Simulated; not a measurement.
**CH₄As (doublet): correlated methods under varied settings**

Aim: run CH₄As (doublet) at one geometry under a spread of methods and options, and see what each costs and gives.

Program: an electronic-structure code, Gaussian basis. Level of theory: the settings change from run to run. These are calculated values, not measurements.

19 further runs of the same task are left out: 1 for a known fault of the program, 7 that didn't finish, 11 set aside as unsound or not needed.

### Step 1. The geometry

The geometry is a PBE0/def2-TZVP stationary point (not a proven minimum). No spin-orbit coupling is included. The filled d shell of As may be among the frozen orbitals whatever the setting's name suggests; the logs give the count.

6 atoms, charge 0, spin multiplicity 2.

Atoms are counted from 1 here; the program's logs count them from 0.

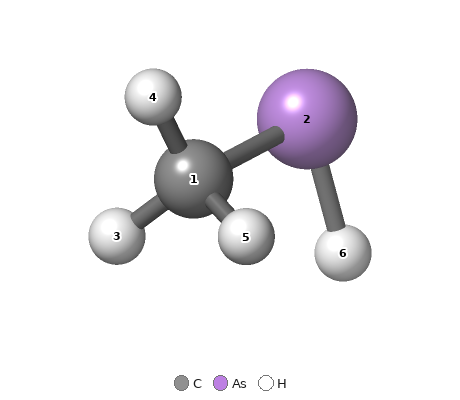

The geometry (carbon grey, arsenic purple, hydrogen white); atoms are numbered from 1 in the order of the file.

### Step 2. MRCISD+Q(1,2)/STO-3G

The input, in.yaml:

```yaml
crystal:
  periodic: [false, false, false]
  atoms:
    - {symbol: C, position_ang: [0.000000, -0.031759, 1.630734]}
    - {symbol: As, position_ang: [0.000000, 0.026825, -0.335621]}
    - {symbol: H, position_ang: [-0.886340, -0.553826, 1.995085]}
    - {symbol: H, position_ang: [0.000000, 0.987067, 2.017353]}
    - {symbol: H, position_ang: [0.886340, -0.553826, 1.995085]}
    - {symbol: H, position_ang: [0.000000, -1.494918, -0.492322]}
basis:
  gaussian: {orbitals: STO-3G}
magnetization: {spin_polarized: false, initial_magnetization: 1}
correlation: {method: fic_mrcisd_q, electrons: outside_noble_gas, active_space: {window: {electrons: 1, orbitals: 2}}}
```

Command:

```console
$ dft run in.yaml --threads 1 --pin off --events-out ev --progress --plain --max-ram 2393MiB
```

What it wrote:

```text
Functional definition: HF
  name "HF"
  cite "Fock, Z. Phys. 61, 126 (1930) doi:10.1007/BF01340294"
  parent pbe
  exchange = exact_x
  correlation = 0
299 factors; integrals over basis functions are off by at most 3.2e-5 eV
mean field evaluation 1: about -61197.9528 eV, gradient 8.3e0 eV
mean field evaluation 2: about -61197.9967 eV, gradient 8.2e0 eV
mean field evaluation 4: about -61198.3541 eV, gradient 6.0e-1 eV
mean field evaluation 8: about -61198.3559 eV, gradient 2.8e-6 eV
mean field -61198.35590283 eV, -2248.9980976933 hartree, gradient 9.7e-6 eV, S^2 0.750000; 0 other end points of the search recorded, 0 dependent functions left out
reference -61198.35590283 eV, -2248.9980976933 hartree; 22, 21 occupied and 5, 6 virtual orbitals, 299 factors
state -61198.35590283 eV, -2248.9980976933 hartree
contracted CI cycle   1: correlation 0.00000000 eV, 0.0000000000 hartree, residual 1.15e1 eV
contracted CI cycle   2: correlation -2.69164256 eV, -0.0989160395 hartree, residual 2.26e0 eV
contracted CI cycle   3: correlation -2.80627364 eV, -0.1031286542 hartree, residual 4.00e-1 eV
contracted CI cycle   4: correlation -2.81036745 eV, -0.1032790990 hartree, residual 1.19e-1 eV
contracted CI cycle   5: correlation -2.81071048 eV, -0.1032917050 hartree, residual 2.60e-2 eV
contracted CI cycle   6: correlation -2.81072614 eV, -0.1032922804 hartree, residual 6.70e-3 eV
contracted CI cycle   7: correlation -2.81072721 eV, -0.1032923198 hartree, residual 1.97e-3 eV
contracted CI cycle   8: correlation -2.81072729 eV, -0.1032923228 hartree, residual 4.69e-4 eV
state -61198.35590283 eV, -2248.9980976933 hartree; corrected -61201.35461536 eV, -2249.1082983464 hartree
WARN: 1 active orbitals are nearly empty or full. The corrections depend on them more than the energy does, and are more stable in an active space without them
Total energy: -61201.35461536 eV, -2249.1082983464 hartree
```

Wall time 1 s (1 thread of Arm Neoverse N1, shared host).

From the report: 1 determinant; active occupations 1.00, 0.00. The report marks this result as in doubt.

### Step 3. BCCD on UHF/cc-pVDZ

Edit in.yaml of step 2 so:

```diff
@@ -10,4 +10,5 @@
 basis:
-  gaussian: {orbitals: STO-3G}
-magnetization: {spin_polarized: false, initial_magnetization: 1}
-correlation: {method: fic_mrcisd_q, electrons: outside_noble_gas, active_space: {window: {electrons: 1, orbitals: 2}}}
+  gaussian: {orbitals: cc-pVDZ}
+magnetization: {spin_polarized: true, initial_magnetization: 1}
+correlation: {method: bccd, electrons: outside_noble_gas}
+scf: {omitted_lower_state_checks: [cluster_reference]}
```

The command is unchanged.

What it wrote:

```text
Functional definition: HF
  name "HF"
  cite "Fock, Z. Phys. 61, 126 (1930) doi:10.1007/BF01340294"
  parent pbe
  exchange = exact_x
  correlation = 0
these checks for a lower state are left out or cut short: cluster_reference
633 factors; integrals over basis functions are off by at most 1.2e-3 eV
mean field evaluation 1: about -61886.9711 eV, gradient 1.3e1 eV
mean field evaluation 2: about -61887.0037 eV, gradient 1.3e1 eV
mean field evaluation 4: about -61888.1555 eV, gradient 1.7e0 eV
mean field evaluation 8: about -61888.1848 eV, gradient 1.2e-1 eV
mean field -61888.18524279 eV, -2274.3488583539 hartree, gradient 7.8e-6 eV, S^2 0.762990; 0 other end points of the search recorded, 0 dependent functions left out
15 core orbitals not correlated: weight in the atoms' cores, before any rotation towards them, 1.000 or more for the frozen orbitals, at most 0.000 for the correlated occupied ones
reference -61888.18524279 eV, -2274.3488583539 hartree; 7, 6 occupied and 39, 40 virtual orbitals, 633 factors
second order -6.56942959 eV of doubles, -0.00000000 eV of singles
cycle   1  -7.27378134 eV  change   -7.0e-1 eV  update   6.4e-2
cycle   2  -7.52437049 eV  change   -2.5e-1 eV  update   2.2e-2
cycle   3  -7.54903067 eV  change   -2.5e-2 eV  update   7.6e-3
cycle   4  -7.54862348 eV  change    4.1e-4 eV  update   2.8e-3
cycle   5  -7.54763233 eV  change    9.9e-4 eV  update   9.1e-4
cycle   6  -7.54751592 eV  change    1.2e-4 eV  update   3.3e-4
cycle   7  -7.54749110 eV  change    2.5e-5 eV  update   1.0e-4
cycle   8  -7.54751384 eV  change   -2.3e-5 eV  update   3.8e-5
cycle   9  -7.54751620 eV  change   -2.4e-6 eV  update   1.5e-5
Total energy: -61895.73275898 eV, -2274.6262244582 hartree
Checks for a lower state left out: cluster_reference
```

Wall time 3.7 s (1 thread of Arm Neoverse N1, shared host).

From the report: ⟨S²⟩ of the determinant 0.763 (pure doublet: 0.75); correlation -7.5475 eV; largest double amplitude 0.04.

### Step 4. HF/6-31G

Edit in.yaml of step 3 so:

```diff
@@ -10,5 +10,6 @@
 basis:
-  gaussian: {orbitals: cc-pVDZ}
-magnetization: {spin_polarized: true, initial_magnetization: 1}
-correlation: {method: bccd, electrons: outside_noble_gas}
-scf: {omitted_lower_state_checks: [cluster_reference]}
+  gaussian: {orbitals: 6-31G, fitting: {mean_field: def2-universal-jkfit}}
+magnetization: {spin_polarized: false, initial_magnetization: 1}
+hamiltonian: {xc: hf}
+scf: {lower_state_search: light}
+output: {forces: true, orbitals: {seedname: orbitals}}
```

Launched as before.

What it wrote:

```text
Functional definition: HF
  name "HF"
  cite "Fock, Z. Phys. 61, 126 (1930) doi:10.1007/BF01340294"
  parent pbe
  exchange = exact_x
  correlation = 0
413 factors; integrals over basis functions are off by at most 8.1e-2 eV
mean field evaluation 1: about -61878.0756 eV, gradient 1.5e1 eV
mean field evaluation 2: about -61878.7562 eV, gradient 5.1e0 eV
mean field evaluation 4: about -61878.8373 eV, gradient 2.3e-1 eV
mean field evaluation 8: about -61878.8375 eV, gradient 3.5e-5 eV
mean field -61878.83745685 eV, -2274.0053335567 hartree, gradient 3.5e-5 eV, S^2 0.750000; 0 other end points of the search recorded, 0 dependent functions left out
the calculation of the forces begins
reference -61878.83745685 eV, -2274.0053335567 hartree; 22, 21 occupied and 24, 25 virtual orbitals, 413 factors
Total energy: -61878.83745685 eV, -2274.0053335567 hartree
Atom 0 at     0.000000    -0.031759     1.630734 Å, force     0.000000     0.033648     0.681429 eV/Å
Atom 1 at     0.000000     0.026825    -0.335621 Å, force     0.000000    -0.087344    -0.470255 eV/Å
Atom 2 at    -0.886340    -0.553826     1.995085 Å, force     0.276814     0.182192    -0.045178 eV/Å
Atom 3 at     0.000000     0.987067     2.017353 Å, force     0.000000    -0.347272    -0.041828 eV/Å
Atom 4 at     0.886340    -0.553826     1.995085 Å, force    -0.276814     0.182192    -0.045178 eV/Å
Atom 5 at     0.000000    -1.494918    -0.492322 Å, force     0.000000     0.036584    -0.078989 eV/Å
Dipole moment:    -0.000000    -0.098054     0.238386 e Å
```

It took 0.61 s on 1 thread of Arm Neoverse N1, shared host.

### Step 5. CISD/cc-pVDZ

Edit in.yaml of step 4 so:

```diff
@@ -10,6 +10,6 @@
 basis:
-  gaussian: {orbitals: 6-31G, fitting: {mean_field: def2-universal-jkfit}}
+  gaussian: {orbitals: cc-pVDZ}
 magnetization: {spin_polarized: false, initial_magnetization: 1}
-hamiltonian: {xc: hf}
+correlation: {active_space: {ras: {orbitals: [6, 1, 39], electrons: 13, max_holes: 2, max_particles: 2}, fixed_orbitals: true}}
+accuracy: high
 scf: {lower_state_search: light}
-output: {forces: true, orbitals: {seedname: orbitals}}
```

The command is unchanged.

What it wrote:

```text
Functional definition: HF
  name "HF"
  cite "Fock, Z. Phys. 61, 126 (1930) doi:10.1007/BF01340294"
  parent pbe
  exchange = exact_x
  correlation = 0
1371 factors; integrals over basis functions are off by at most 4.6e-9 eV
mean field evaluation 1: about -61886.9646 eV, gradient 1.8e1 eV
mean field evaluation 2: about -61886.9986 eV, gradient 1.8e1 eV
mean field evaluation 4: about -61888.0568 eV, gradient 2.0e0 eV
mean field evaluation 8: about -61888.0736 eV, gradient 3.7e-4 eV
mean field -61888.07355055 eV, -2274.3447537396 hartree, gradient 2.0e-8 eV, S^2 0.750000; 0 other end points of the search recorded, 0 dependent functions left out
reference -61888.07355055 eV, -2274.3447537396 hartree; 22, 21 occupied and 39, 40 virtual orbitals, 1371 factors
state -61895.07230780 eV, -2274.6019533250 hartree
Total energy: -61895.07230780 eV, -2274.6019533250 hartree
```

Run time: 15 s. Hardware: 1 thread of Arm Neoverse N1, shared host.

From the report: 73,478 determinants.

### Step 6. CCSD on ROHF/cc-pVDZ

Edit in.yaml of step 5 so:

```diff
@@ -12,4 +12,4 @@
 magnetization: {spin_polarized: false, initial_magnetization: 1}
-correlation: {active_space: {ras: {orbitals: [6, 1, 39], electrons: 13, max_holes: 2, max_particles: 2}, fixed_orbitals: true}}
-accuracy: high
-scf: {lower_state_search: light}
+correlation: {method: ccsd, electrons: outside_noble_gas}
+scf: {lower_state_search: full}
+output: {forces: true}
```

Same command.

What it wrote:

```text
Functional definition: HF
  name "HF"
  cite "Fock, Z. Phys. 61, 126 (1930) doi:10.1007/BF01340294"
  parent pbe
  exchange = exact_x
  correlation = 0
633 factors; integrals over basis functions are off by at most 1.2e-3 eV
mean field evaluation 1: about -61886.9643 eV, gradient 1.8e1 eV
mean field evaluation 2: about -61886.9968 eV, gradient 1.8e1 eV
mean field evaluation 4: about -61888.0567 eV, gradient 2.0e0 eV
mean field evaluation 8: about -61888.0735 eV, gradient 3.7e-4 eV
mean field evaluation 16: about -61888.0728 eV, gradient 3.5e-1 eV
mean field evaluation 32: about -61888.0360 eV, gradient 5.7e-1 eV
mean field evaluation 64: about -61804.2457 eV, gradient 5.0e1 eV
mean field evaluation 96: about -61885.0018 eV, gradient 8.0e-1 eV
mean field -61888.07345756 eV, -2274.3447503223 hartree, gradient 1.7e-6 eV, S^2 0.750000; 6 other end points of the search recorded, 0 dependent functions left out
mean field evaluation 128: about -61888.1555 eV, gradient 1.7e0 eV
determinant -61888.07345756 eV, -2274.3447503223 hartree, with singles and doubles -61895.73513882 eV, -2274.6263119154 hartree
determinant -61885.01133172 eV, -2274.2322192734 hartree, with singles and doubles -61892.76140460 eV, -2274.5170291987 hartree
15 core orbitals not correlated: weight in the atoms' cores, before any rotation towards them, 1.000 or more for the frozen orbitals, at most 0.000 for the correlated occupied ones
reference -61888.07345756 eV, -2274.3447503223 hartree; 7, 6 occupied and 39, 40 virtual orbitals, 633 factors
second order -6.62583630 eV of doubles, -0.06444210 eV of singles
cycle   1  -7.66163835 eV  change    4.3e-5 eV  update   2.3e-4
cycle   2  -7.66161023 eV  change    2.8e-5 eV  update   1.3e-4
cycle   3  -7.66158255 eV  change    2.8e-5 eV  update   4.7e-5
cycle   4  -7.66158685 eV  change   -4.3e-6 eV  update   1.6e-5
cycle   5  -7.66160671 eV  change   -2.0e-5 eV  update   4.8e-6
cycle   6  -7.66161039 eV  change   -3.7e-6 eV  update   2.0e-6
cycle   7  -7.66160719 eV  change    3.2e-6 eV  update   7.1e-7
the calculation of the forces begins
Total energy: -61895.73506474 eV, -2274.6263091932 hartree
Atom 0 at     0.000000    -0.031759     1.630734 Å, force     0.000000    -0.022809    -0.128444 eV/Å
Atom 1 at     0.000000     0.026825    -0.335621 Å, force    -0.000000     0.098898    -0.412311 eV/Å
Atom 2 at    -0.886340    -0.553826     1.995085 Å, force    -0.370764    -0.210858     0.177256 eV/Å
Atom 3 at     0.000000     0.987067     2.017353 Å, force     0.000000     0.431415     0.194418 eV/Å
Atom 4 at     0.886340    -0.553826     1.995085 Å, force     0.370764    -0.210858     0.177256 eV/Å
Atom 5 at     0.000000    -1.494918    -0.492322 Å, force     0.000000    -0.085788    -0.008174 eV/Å
Dipole moment:     0.000000    -0.054120     0.187566 e Å
```

Wall time 15 s (1 thread of Arm Neoverse N1, shared host).

From the report: correlation -7.6616 eV; T1 0.014; largest double amplitude 0.04.

(Part 1 of 2 ends here.)
